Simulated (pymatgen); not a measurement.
# X-ray and neutron powder patterns of LiTiO₂

LiTiO₂, tetragonal, space group I4₁/amd (No. 141), a = 4.046 Å and c = 8.415 Å (computed by DFT). Both patterns were computed from this one structure by kinematic theory, for Cu Kα₁ radiation (1.5406 Å) and neutrons of 1.622 Å (nuclear scattering alone). The axis d doesn’t depend on the wavelength, so lines of the same planes stand at the same place.

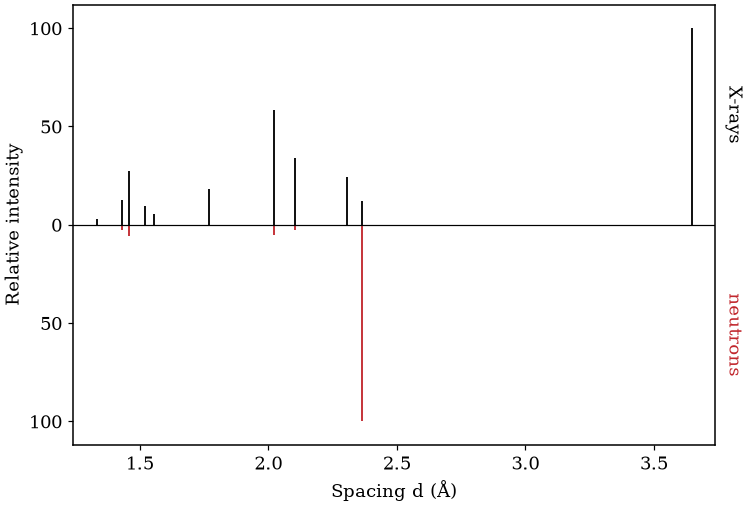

In the range that both cover, (101) (d = 3.647 Å) is the strongest line with X-rays and (112) (d = 2.366 Å) with neutrons. (112) goes from 12 % with X-rays to 100 % with neutrons. (101) goes from 100 % with X-rays to 1 % with neutrons. X-rays scatter from electrons, so Ti with 22 of them outweighs Li with 3, and the atoms' scattering falls off towards small d. Neutrons scatter from nuclei, without such a fall-off, and with scattering lengths that have nothing to do with the number of electrons: −3.4 fm for Ti, 5.8 fm for O and −1.9 fm for Li. The negative sign of Ti and Li means a phase opposite to that of the other nuclei. The X-ray pattern was computed with B factors of 1.6 to 2.6 Å², the neutron pattern with the atoms at rest. Both patterns are scaled to their strongest line in the range shown; lines under about 0.5 % are missing. Whether LiTiO₂ takes this structure at room conditions isn't tested here.

What the underlying runs cost (pymatgen, LiTiO2), all on 1 thread of Arm Neoverse V1, shared host:

| run | wall time |
| --- | --- |
| X-ray powder pattern | 1.5 s |
| neutron powder pattern | 1.5 s |
